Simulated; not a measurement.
# W 5d states at the surface of W

A free-standing slab of W with (211) faces, 8 atomic layers thick. An r²SCAN calculation by the program (a plane-wave cutoff of 500 eV and 22 × 22 × 1 k-points). Curves are smoothed (Gaussian, σ = 0.15 eV).

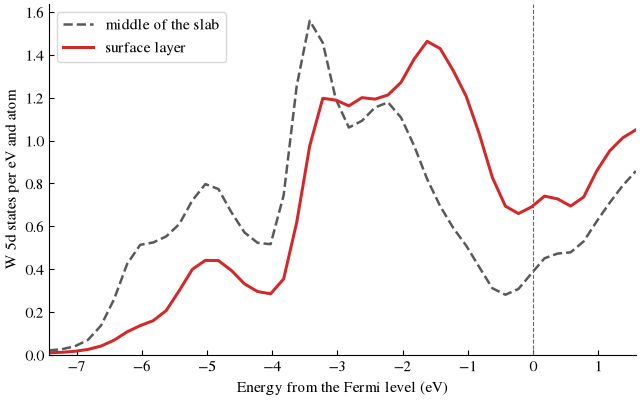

In the range drawn the filled W 5d states of a surface atom lie at −2.41 eV on average, those of an atom in the middle of the slab at −3.28 eV. At the Fermi level the surface atom has 0.70 W 5d states per eV, the inner one 0.39.

Spin–orbit coupling is left out; with W it would split and shift some states. So thin a slab has no true bulk in its middle.

Run time: 3.5 min on 4 threads of Arm Neoverse N1, shared host (SCF, states at listed k-points, fields at the nuclei and DOS, r2SCAN, W, 8 atoms, k-mesh 22×22×1, cutoff 500 eV).
